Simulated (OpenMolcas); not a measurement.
# Pt⁶⁺ among point charges: CASSCF and CASPT2 levels and susceptibility

How does a field of 6 point charges split the states of Pt⁶⁺, and what χT follows?

The numbers are computed with OpenMolcas 26.06 (state-averaged CASSCF and CASPT2, spin-orbit coupling by RASSI with atomic mean-field integrals), except any that are marked as measured or tabulated.

### Step 1. Starting point

```
Species                           : Pt⁶⁺ (platinum, Z = 78, 72 electrons)
Basis                             : ANO-RCC-VDZP [7s6p4d2f], 59 functions
Scalar Hamiltonian                : DKH2, point nucleus
Inactive shells                   : 1s 2s 2p 3s 3p 3d 4s 4p 4d 4f 5s 5p
Active space                      : 4 electrons in 5 orbitals (5d)
Some configurations of this space : 5d4
Orbitals                          : optimised for each spin and parity, averaged over all roots
```

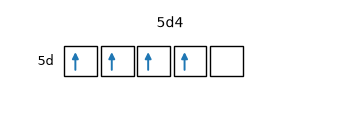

Occupation of the outer shells (arrows by Hund's rule).

The ion sits among 6 point charges of -1.5 e arranged as an octahedron (Oh), 1.86 Å from the ion.

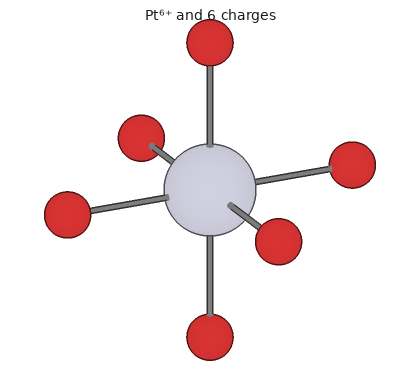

The ion and the point charges (red).

The work runs as a chain of OpenMolcas steps in one folder; each step below is one input file. Labels, J, g values, rates, χT and fits are worked out afterwards by a script from the matrices that RASSI stores. The input lists half of the charges; inversion (Group=XYZ) makes the rest.

### Step 2. GATEWAY and SEWARD: basis and integrals

a.inp

```
&GATEWAY
Coord
1

Pt 0.0 0.0 0.0
Basis=ANO-RCC-VDZP
Group=XYZ
NoMove
AngMom=0.0 0.0 0.0
AMFI
XField
3 Angstrom 0
1.860000 0.000000 0.000000 -1.500000
0.000000 1.860000 0.000000 -1.500000
0.000000 0.000000 1.860000 -1.500000
&SEWARD
```

Launch:

```
$ OMP_NUM_THREADS=1 MOLCAS_MEM=1689 MOLCAS_PROJECT=a pymolcas a.inp > a.log
```

What it wrote:

```text
Basis set label: PT.ANO-RCC...7S6P4D2F.

      Electronic valence basis set:
      ------------------
      Associated Effective Charge  78.000000 au
      Associated Actual Charge     78.000000 au
      Nuclear Model: Point charge

      Shell  nPrim  nBasis  Cartesian Spherical Contaminant
         s      24       7        X
         p      21       6        X
         d      15       4                 X
         f      11       2                 X
                  Relativistic Douglas-Kroll-Hess integrals:
                    - DKH order of Hamiltonian: 2
                    - DKH order of Properties : 0
                  Atomic mean-field integrals
```

### Step 3. Reference wave functions, quintets of even parity, 5 roots

a.inp

```
&RASSCF
FileOrb=start.orb
Symmetry=1
Spin=5
nActEl=4 0 0
Inactive=15 19
Ras2=5 0
CIRoot=5 5 1
SDav=5
CIMx=300
Iter=120 100
PrWF=0.3
OrbListing=Nothing
MaxOrb=0
>>> COPY $Project.JobIph JOB001
```

start.orb holds the contracted functions of the basis, ordered by shell, or the orbitals of the step before.

What it wrote (excerpt; [...] marks lines left out):

```text
[...]
      Number of active orbitals                  5
[...]
      Spin quantum number                      2.0
[...]
      Active orbitals                            5   0
[...]
      Number of CSFs                             5
      Number of root(s) required                 5
[...]
      Convergence after  7 iterations
[...]
      Natural orbitals and occupation numbers for root  1
      sym 1:   1.000000   1.000000   0.000000   1.000000   1.000000
      Natural orbitals and occupation numbers for root  2
      sym 1:   1.000000   1.000000   1.000000   1.000000   0.000000
      Natural orbitals and occupation numbers for root  3
      sym 1:   1.000000   1.000000   1.000000  -0.000000   1.000000
::    RASSCF root number  1 Total energy: -18402.88839446
::    RASSCF root number  2 Total energy: -18402.88839446
::    RASSCF root number  3 Total energy: -18402.85812091
::    RASSCF root number  4 Total energy: -18402.85812091
::    RASSCF root number  5 Total energy: -18402.85812091
```

### Step 4. CASSCF: triplets of even parity, 45 roots

a.inp

```
&RASSCF
FileOrb=start.orb
Symmetry=1
Spin=3
nActEl=4 0 0
Inactive=15 19
Ras2=5 0
CIRoot=45 45 1
SDav=45
CIMx=300
Iter=120 100
PrWF=0.3
OrbListing=Nothing
MaxOrb=0
>>> COPY $Project.JobIph JOB002
```

What it wrote (excerpt; [...] marks lines left out):

```text
[...]
      Number of active orbitals                  5
[...]
      Spin quantum number                      1.0
[...]
      Active orbitals                            5   0
[...]
      Number of CSFs                            45
      Number of root(s) required                45
[...]
      Convergence after  7 iterations
[...]
      Natural orbitals and occupation numbers for root  1
      sym 1:   1.000334   1.822665   0.045114   0.999346   0.132542
      Natural orbitals and occupation numbers for root  2
      sym 1:   0.999255   1.000338   0.132166   1.823058   0.045183
      Natural orbitals and occupation numbers for root  3
      sym 1:   1.822574   0.999374   0.132629   1.000325   0.045098
::    RASSCF root number  1 Total energy: -18402.81147903
::    RASSCF root number  2 Total energy: -18402.81147903
::    RASSCF root number  3 Total energy: -18402.81147903
[...]
::    RASSCF root number 27 Total energy: -18402.73238941
::    RASSCF root number 28 Total energy: -18402.72882766
::    RASSCF root number 29 Total energy: -18402.72882766
::    RASSCF root number 30 Total energy: -18402.72882766
```

### Step 5. Reference wave functions, singlets of even parity, 50 roots

a.inp

```
&RASSCF
FileOrb=start.orb
Symmetry=1
Spin=1
nActEl=4 0 0
Inactive=15 19
Ras2=5 0
CIRoot=50 50 1
SDav=50
CIMx=300
Iter=120 100
PrWF=0.3
OrbListing=Nothing
MaxOrb=0
>>> COPY $Project.JobIph JOB003
```

What it wrote (excerpt; [...] marks lines left out):

```text
[...]
      Number of active orbitals                  5
[...]
      Spin quantum number                      0.0
[...]
      Active orbitals                            5   0
[...]
      Number of CSFs                            50
      Number of root(s) required                50
[...]
      Convergence after  6 iterations
[...]
      Natural orbitals and occupation numbers for root  1
      sym 1:   1.772159   0.954201   0.112358   1.036378   0.124904
      Natural orbitals and occupation numbers for root  2
      sym 1:   1.777836   1.084221   0.116883   0.111063   0.909998
      Natural orbitals and occupation numbers for root  3
      sym 1:   0.964846   1.774837   0.110403   1.025003   0.124912
::    RASSCF root number  1 Total energy: -18402.76264780
::    RASSCF root number  2 Total energy: -18402.76264780
::    RASSCF root number  3 Total energy: -18402.76264780
[...]
::    RASSCF root number 27 Total energy: -18402.67407402
::    RASSCF root number 28 Total energy: -18402.66248448
::    RASSCF root number 29 Total energy: -18402.66035270
::    RASSCF root number 30 Total energy: -18402.66035270
```

### Step 6. RASSI: spin-orbit coupling between the states

a.inp

```
&RASSI
NrOfJobIphs=3 5 45 50
1 2 3 4 5
1 2 3 4 5 6 7 8 9 10 11 12 13 14 15 16 17 18 19 20 21 22 23 24 25 26 27
28 29 30 31 32 33 34 35 36 37 38 39 40 41 42 43 44 45
1 2 3 4 5 6 7 8 9 10 11 12 13 14 15 16 17 18 19 20 21 22 23 24 25 26 27
28 29 30 31 32 33 34 35 36 37 38 39 40 41 42 43 44 45 46 47 48 49 50
IphNames
JOB001
JOB002
JOB003
EJob
SpinOrbit
DIPRint=1.0
SOCoupling=1000.0
Subsets=2
Property=9
'ANGMOM' 1 'ANGMOM' 2 'ANGMOM' 3 'MLTPL  1' 1 'MLTPL  1' 2 'MLTPL  1' 3
'AMFI' 1 'AMFI' 2 'AMFI' 3
SOProperty=3
'ANGMOM' 1 'ANGMOM' 2 'ANGMOM' 3
```

What it wrote (excerpt; [...] marks lines left out):

```text
SPIN-FREE ENERGIES:
  (Shifted by EMIN (a.u.) =     -18402.8883944595)
 SF State       Relative EMIN(au)   Rel lowest level(eV)    D:o, cm**(-1)      L_eff
     1             0.0000000000        0.0000000000              0.0000         2.0
     2             0.0000000000        0.0000000000              0.0000         2.0
     3             0.0302735494        0.8237852460           6644.2761         2.0
     4             0.0302735494        0.8237852460           6644.2761         2.0
     5             0.0302735494        0.8237852460           6644.2761         2.0
     6             0.0769154340        2.0929755820          16880.9865         4.2
     7             0.0769154340        2.0929755820          16880.9865         4.2
     8             0.0769154340        2.0929755820          16880.9865         4.2
     9             0.0978706163        2.6631951429          21480.1174         4.9
    10             0.0978706163        2.6631951429          21480.1174         4.9
[...]
Eigenvalues of complex Hamiltonian:
   -----------------------------------
  (Shifted by EMIN (a.u.) =     -18402.8883944595)
 SO State       Relative EMIN(au)   Rel lowest level(eV)    D:o, cm**(-1)     J-value
     1            -0.0892165120        0.0000000000              0.0000         0.5
     2            -0.0547865325        0.9368874704           7556.5071         1.0
     3            -0.0547865325        0.9368874703           7556.5071         1.0
     4            -0.0547865325        0.9368874704           7556.5071         1.1
     5            -0.0321952332        1.5516280423          12514.7241         1.6
     6            -0.0321952332        1.5516280423          12514.7241         1.9
     7            -0.0265896504        1.7041637210          13745.0074         1.9
     8            -0.0265896504        1.7041637211          13745.0074         2.0
     9            -0.0265896504        1.7041637211          13745.0074         1.8
    10            -0.0168178969        1.9700666786          15889.6594         2.4
    11            -0.0025455569        2.3584368360          19022.0759         2.4
[...]
```

These steps took 21 s in all on 1 thread of Arm Neoverse V2, shared host.

States without spin-orbit coupling:

| state | degeneracy | E (cm-1) | free-ion L (%) |
| --- | --- | --- | --- |
| 5E | 2 | 0 | D (100) |
| 5T2 | 3 | 6644 | D (100) |
| 3T1 | 3 | 16881 | H (57) |
| 3E | 2 | 21480 | H (94) |
| 3T1 | 3 | 22661 | H (43) |
| 3T2 | 3 | 23158 | H (50) |
| 3A2 | 1 | 24884 | F (100) |
| 3A1 | 1 | 25676 | G (100) |
| 1T2 | 3 | 27598 | I (50) |
| 3T1 | 3 | 28096 | H (71) |
| 1E | 2 | 28123 | I (83) |
| 3E | 2 | 28495 | G (80) |
| 3T2 | 3 | 29245 | H (44) |
| 3T1 | 3 | 30534 | G (53) |
| 1A2 | 1 | 32087 | I (98) |
| 1A1 | 1 | 32135 | G (42) |
| 1T2 | 3 | 32567 | I (57) |
| 1T1 | 3 | 33911 | I (53) |
| 3T2 | 3 | 34239 | G (76) |
| 3T1 | 3 | 35021 | F (40) |
| 3E | 2 | 35991 | D (82) |
| 3T2 | 3 | 37772 | D (92) |
| 1E | 2 | 37952 | G (68) |
| 1T2 | 3 | 38427 | I (87) |

With spin-orbit coupling:

```json
{"E (cm-1)": "0.0", "Degeneracy": "1", "Label": "A1", "2S+1": "5"}
{"E (cm-1)": "7557", "Degeneracy": "3", "Label": "T1", "2S+1": "5"}
{"E (cm-1)": "12515", "Degeneracy": "2", "Label": "E", "2S+1": "5"}
{"E (cm-1)": "13745", "Degeneracy": "3", "Label": "T2", "2S+1": "5"}
{"E (cm-1)": "15890", "Degeneracy": "1", "Label": "A2", "2S+1": "5"}
{"E (cm-1)": "19022", "Degeneracy": "3", "Label": "T2", "2S+1": "5"}
{"E (cm-1)": "19887", "Degeneracy": "3", "Label": "T1", "2S+1": "5"}
{"E (cm-1)": "20939", "Degeneracy": "1", "Label": "A1", "2S+1": "5"}
{"E (cm-1)": "21263", "Degeneracy": "2", "Label": "E", "2S+1": "5"}
{"E (cm-1)": "21839", "Degeneracy": "3", "Label": "T2", "2S+1": "5"}
{"E (cm-1)": "21989", "Degeneracy": "3", "Label": "T1", "2S+1": "5"}
{"E (cm-1)": "26179", "Degeneracy": "1", "Label": "A1", "2S+1": "5"}
{"E (cm-1)": "29327", "Degeneracy": "3", "Label": "T2", "2S+1": "3"}
{"E (cm-1)": "29699", "Degeneracy": "2", "Label": "E", "2S+1": "3"}
{"E (cm-1)": "31027", "Degeneracy": "3", "Label": "T1", "2S+1": "3"}
{"E (cm-1)": "32642", "Degeneracy": "3", "Label": "T1", "2S+1": "3"}
{"E (cm-1)": "35697", "Degeneracy": "3", "Label": "T2", "2S+1": "3"}
{"E (cm-1)": "35873", "Degeneracy": "1", "Label": "A1", "2S+1": "3"}
{"E (cm-1)": "36448", "Degeneracy": "3", "Label": "T2", "2S+1": "3"}
{"E (cm-1)": "37306", "Degeneracy": "3", "Label": "T1", "2S+1": "3"}
{"E (cm-1)": "37337", "Degeneracy": "2", "Label": "E", "2S+1": "3"}
{"E (cm-1)": "38871", "Degeneracy": "3", "Label": "T1", "2S+1": "3"}
{"E (cm-1)": "39212", "Degeneracy": "2", "Label": "E", "2S+1": "3"}
{"E (cm-1)": "40185", "Degeneracy": "3", "Label": "T2", "2S+1": "3"}
```

The table of states holds 24 of 43 computed; the rest, higher up, is left out.

Powder χT (cm³ K/mol): 0.00 at 2 K, 0.00 at 5 K, 0.00 at 10 K, 0.00 at 20 K, 0.01 at 50 K, 0.01 at 100 K, 0.02 at 150 K, 0.02 at 200 K, 0.03 at 250 K, 0.04 at 300 K.

A ligand-field fit to the states below 45000 cm-1 gives 10Dq = 6870 cm-1, B = 1003 cm-1 and C = 4196 cm-1 (C/B = 4.18), with a deviation of 66 cm-1.

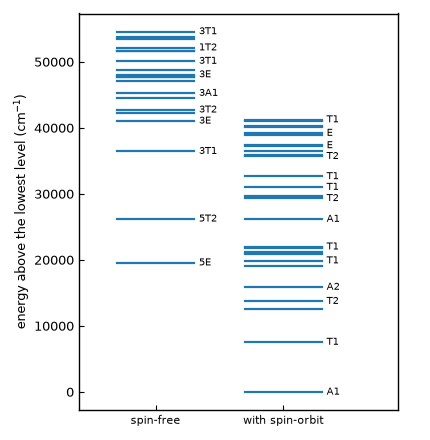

The states in the field without (left) and with (right) spin-orbit coupling.

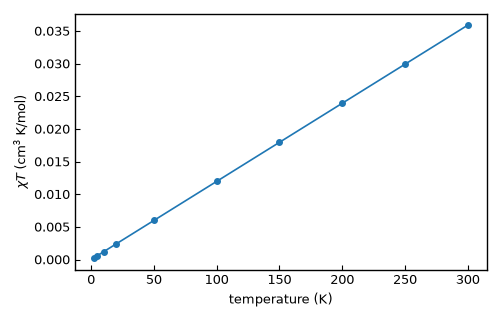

χT against temperature.

Orbitals of the lowest block (energies include the constant potential of the surroundings):

```csv
shell,space,energy (hartree),mean occupation,⟨r²⟩ (bohr²)
1s,inactive,-2890.8730,2.000,0.000375
2s,inactive,-514.2834,2.000,0.00612
2p,inactive,-448.0494,6.000,0.00512
3s,inactive,-123.7676,2.000,0.0398
3p,inactive,-104.0198,6.000,0.0407
3d,inactive,-81.5131,10.000,0.0340
4s,inactive,-28.4025,2.000,0.195
4p,inactive,-21.7738,6.000,0.220
4d,inactive,-13.3412,10.000,0.253
4f,inactive,-3.9811,14.000,0.314
5s,inactive,-4.9385,2.000,1.03
5p,inactive,-3.0132,6.000,1.28
5d,RAS2,,4.000,2.03
```

[end of part 1 of 2]
